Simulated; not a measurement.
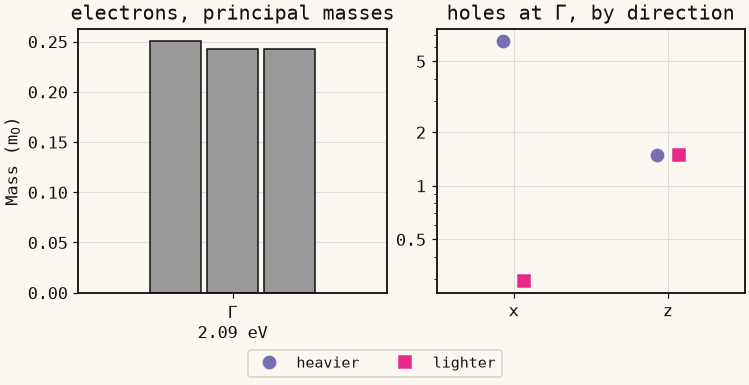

Effective masses at the band extrema of CuI, space group P4/nmm, 4 atoms in the cell, in a cell relaxed beforehand (a = 4.096 Å, c = 6.650 Å (tetragonal axes)), in units of the free-electron mass, from finite differences of the levels. Left, the three principal masses of each conduction valley, with its energy above the valence top; right, the masses of the bands that meet at the valence top.

r2SCAN, built-in PAW set, no spin polarisation, no spin-orbit coupling, 6×6×4 k mesh, 500 eV cutoff.

**What are the masses of the lowest valley?**

It lies at Γ, 2.09 eV above the valence top, with one mass of 0.25 and two of 0.242. Its 1 equivalent valley gives a density-of-states mass N^(2/3) (m1 m2 m3)^(1/3) = 0.245.

**How do the hole masses depend on direction?**

Along x (in the plane) 6.52 and 0.293; along z (along c) 1.49 and 1.49.

Not shown: a further valence band at Γ, 0.766 eV under the top.

Spin-orbit coupling is left out, which matters for I. The PAW data sets were made with another functional. LDA, GGA and most meta-GGA functionals understate gaps. Measurements of this composition are mostly on another form, of space group No. 216. Without spin-orbit coupling the bands that meet at the top aren't the heavy and light holes of experiment. An understated gap makes light masses too light.

Run time: a run of the calculation behind this (4 atoms in its input) took 31 s of wall time on one thread of Intel Xeon Platinum 8488C (Sapphire Rapids), with a peak memory of 0.6 GiB. Command: `dft run input.yaml --threads 1 --pin off --max-ram 3072MiB --backend cpu --events-out ev --progress --plain --runs-dir out`. The host was shared, so the time is rough. The program was a development build.
